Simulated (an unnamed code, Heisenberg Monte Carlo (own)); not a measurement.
# From J_ij to an ordering temperature, by hand: CoTe2 (Mattagamite)

Given the computed couplings of CoTe2 (Mattagamite), work out by hand what they imply, and check the program's own numbers.

Program: the unnamed code. Level of theory: PBEsol with U = 3.5 eV on Co d; plane-wave spin-polarised DFT, collinear, default PAW files, exchange couplings from one run's states. Results are calculated unless marked as measured.

The database entry behind the starting cell is an old determination (1938), so it need not match the best structure at ambient conditions.

In doubt: couplings from runs with rigid moments are approximate, which bears on exchange couplings and what follows from them.

## (1) Starting point

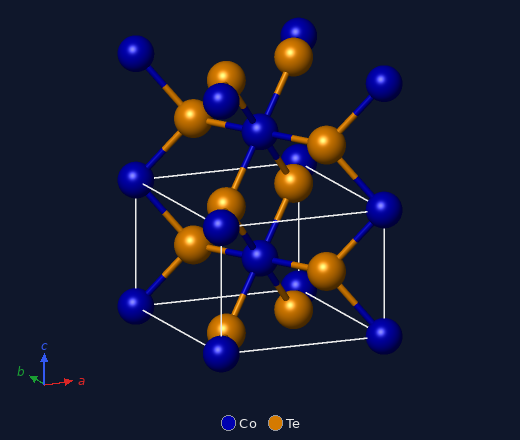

Start, viewed slightly off an axis; cobalt blue, tellurium orange. 1×1×2 cells are drawn. Some periodic images of atoms are drawn too.

## (2) The couplings

File input.yaml:

```yaml
crystal:
  lattice:
    - [5.301, 0.0, 0.0]
    - [0.0, 6.298, 0.0]
    - [0.0, 0.0, 3.882]
  atoms:
    - { symbol: Co, position: [0.0, 0.0, 0.0], spin: 1.2 }
    - { symbol: Co, position: [0.5, 0.5, 0.5], spin: 1.2 }
    - { symbol: Te, position: [0.22, 0.36, 0.0] }
    - { symbol: Te, position: [0.28, 0.86, 0.5] }
    - { symbol: Te, position: [0.78, 0.64, 0.0] }
    - { symbol: Te, position: [0.72, 0.14, 0.5] }
magnetization:
  spin_polarized: true
kpoints:
  mp_grid: { grid: [4, 4, 6] }
  band_path:
    path:
      - [0.0, 0.0, 0.0]
      - [0.5, 0.0, 0.0]
      - [0.5, 0.5, 0.0]
      - [0.0, 0.5, 0.0]
      - [0.0, 0.0, 0.0]
      - [0.0, 0.0, 0.5]
      - [0.5, 0.0, 0.5]
    npoints: 11
hamiltonian:
  xc: pbesol
  hubbard:
    sites: [{ species: Co, l: d, u_eff: 3.5, starting_ns: occupation_matrices }]
scf:
  occupations: { method: fermi_dirac, width: 0.1 }
  lower_state_search: "off"
output:
  write_bands: true
  eigenstates:
    nscf_kmesh: { grid: [6, 6, 8] }
    top_band: c73
    exchange_couplings: { magnetic: [{ species: Co }] }
checkpoint:
  read: ground.run
```

Started as:

```console
dft run input.yaml --threads 8 --pin off --max-ram 15360MiB --backend cpu --events-out ev --progress --plain --runs-dir out
```

Numbers of over 12 decimals in the logs are rounded to 6 here.

Log:

```text
[...]
k-point 1 ↑: bands = [... 45 lower, 10.2642, 10.8347, 11.9825, 12.1171, 13.1152, 13.5508, 14.5788, 14.9176, ... 8 higher]
  k-point 2 ↑: bands = [... 45 lower, 10.7654, 10.9265, 11.0088, 11.9348, 12.3414, 12.7273, 13.6122, 14.0224, ... 8 higher]
  k-point 35 ↓: bands = [... 45 lower, 11.3412, 11.6333, 11.6333, 13.8408, 13.8408, 15.2123, 15.2123, 15.6655, ... 8 higher]
Occupation matrices written to <dir>
[key lines of the parts left out:]
SCF converged after 13 iterations
Magnetization: 2.0138 μB (50.0069 up, 47.9931 down)
Free energy (F): -37789.238012 eV
Fermi energy:    13.197033 eV
```

The job ended after 9.7 min (8 threads of Intel Xeon at 2.70GHz, shared host; peak memory 2.8 GiB).

This run about the ferromagnetic state, at constrained moments, gave the couplings below. The convention is E = −Σ J_ij e_i·e_j over ordered pairs of unit vectors, so every pair counts twice and J > 0 favours parallel moments. The Co atoms that carry the moments see the same couplings, so one of them stands for all; s is +1 for neighbours whose moment is parallel in this state and −1 for opposed ones.

| distance (Å) | neighbours z | s | J (meV) |
| --- | --- | --- | --- |
| 3.88 | 2 | +1 | 6.6 |
| 4.55 | 8 | +1 | 5.95 |
| 5.30 | 2 | +1 | 0.462 |
| 6.30 | 2 | +1 | 0.66 |
| 6.57 | 4 | +1 | 2 |
| 7.13 | 8 | +1 | 0.304 |
| 7.40 | 4 | +1 | 1.42 |
| 7.76 | 2 | +1 | 2.73 |
| 8.23 | 2 | +1 | 2.02 |
| 8.23 | 2 | +1 | 0.0526 |
| 8.77 | 8 | +1 | 0.0218 |
| 9.10 | 4 | +1 | 0.0526 |
| 9.10 | 4 | +1 | 0.242 |

Shells beyond 9.10 Å are left out: from this cut on the running sum stays, over the next shells, within 2.5 % of the sum out to 11.4 Å, so closeness to the program's value is partly built in; the exercise shows the formula.

## (3) Mean-field temperature

Replace the neighbours of one spin by their thermal mean, ⟨e_j⟩ = s_j m ẑ. Since each pair enters the energy twice, the spin feels E = −h e_z with h = 2 J₀ m and J₀ = Σ z s J. A classical unit vector in this field has m = L(h/k_BT), and the Langevin function starts as L(x) ≈ x/3. A solution with m ≠ 0 first appears where 2 J₀/(3 k_BT) = 1.

| distance (Å) | z × s × J | term (meV) | running J₀ (meV) | 2 J₀/3k_B (K) |
| --- | --- | --- | --- | --- |
| 3.88 | 2 × (+1) × (6.6) | 13.2 | 13.2 | 102 |
| 4.55 | 8 × (+1) × (5.95) | 47.6 | 60.8 | 470 |
| 5.30 | 2 × (+1) × (0.462) | 0.924 | 61.7 | 478 |
| 6.30 | 2 × (+1) × (0.66) | 1.32 | 63.0 | 488 |
| 6.57 | 4 × (+1) × (2) | 8 | 71.0 | 550 |
| 7.13 | 8 × (+1) × (0.304) | 2.43 | 73.5 | 568 |
| 7.40 | 4 × (+1) × (1.42) | 5.68 | 79.2 | 612 |
| 7.76 | 2 × (+1) × (2.73) | 5.46 | 84.6 | 655 |
| 8.23 | 2 × (+1) × (2.02) | 4.04 | 88.7 | 686 |
| 8.23 | 2 × (+1) × (0.0526) | 0.105 | 88.8 | 687 |
| 8.77 | 8 × (+1) × (0.0218) | 0.174 | 88.9 | 688 |
| 9.10 | 4 × (+1) × (0.0526) | 0.210 | 89.1 | 690 |
| 9.10 | 4 × (+1) × (0.242) | 0.968 | 90.1 | 697 |

With k_B = 0.08617 meV/K: T = 2 × 90.11 / (3 × 0.08617) = 697 K. The program, summing all shells, gives 726 K.

## (4) A check against total energies

The energy of a collinear order is −Σ z s J a spin, with the signs s of that order. Summed by program over every pair out to 11.4 Å, against the free energies of self-consistent runs at a smearing of 0.1 eV (meV a magnetic atom, above «ferro ++»; q in fractions of the reciprocal vectors of the smallest cell):

| typed order | from the couplings | self-consistent | largest moment (μB) |
| --- | --- | --- | --- |
| antiferro q=(0,1/2,0) +−+− | 77.0 | 90.7 | 1.19 |
| antiferro q=(1/2,1/2,0) +−+− | 84.0 | 106 | 1.25 |
| antiferro q=(1/2,0,1/2) +−+− | 99.5 | 115 | 1.21 |
| antiferro q=(0,1/2,1/2) +−+− | 106 | 121 | 1.19 |
| antiferro +− | 104 | 127 | 1.17 |

## (5) Summary of results

```
J₀ from the table                     : 90.1 meV
mean-field temperature by hand        : 697 K
mean-field temperature of the program : 726 K
```

The table gives J₀ = 90.1 meV and a mean-field temperature of 697 K, 3.9 % from the program's value. Summed by distance, the neighbours at 4.55 Å support the order most, with 47.6 meV. The couplings miss the energies of the other orders by up to 21 %; leaving out the last 1 Å of pairs moves the sums by up to 1.16 meV. Fluctuations lower the estimate: 619 K by Tyablikov, 565 K by Monte Carlo (own code), smoothed heat-capacity peak and 627 K by its susceptibility peak, against 726 K in mean field.

To bear in mind: Couplings at another state differ pair by pair by 38 % of their summed size (both at rigid moments); this tests the other formula, not the couplings tabled. In sibling runs with other settings (the kind of rotation, the functional, the Hubbard U and Hund's J; 1 of 5 at rigid moments) the mean-field temperature, where this order stays the lowest by its couplings, runs from 592 to 763 K. This exercise is set only for crystals whose listed pairs give the program's mean-field value within 4 %, so that agreement is no test of the method. Temperatures are for classical spins of fixed length. The cell is a database entry; whether it is the phase that this substance takes at low temperature was not checked, so the results belong to this structure alone. Left out of this account: 1 Monte Carlo run that failed a check (kept pairs that miss the full mean field or do not join the spins in all directions, a cold end out of equilibrium, or a doubtful anisotropy). The program's own search for lower states was off in the run that this rests on. This state has no gap, for one spin at least. Whether the real crystal is a metal was not checked: correlation or a distortion that this level or cell lacks can open a gap in such compounds, and a U can create order in a metal.

[Logs and program files are shortened in this print: banners, set-up blocks, solver, clock and traceback lines can be left out without a mark of their own.]

[Logs are printed without paths, hosts, clocks, repeated set-up lines and the standing remarks that a program may print on its own settings, such as how far it seeks lower states.]

[Hosts, paths, dates, database ids (printed as entryN), source tags and the programs' standing remarks are cut or masked in the printed files.]

[Where a cell is said to come from a database of computed structures, the database is the Materials Project.]
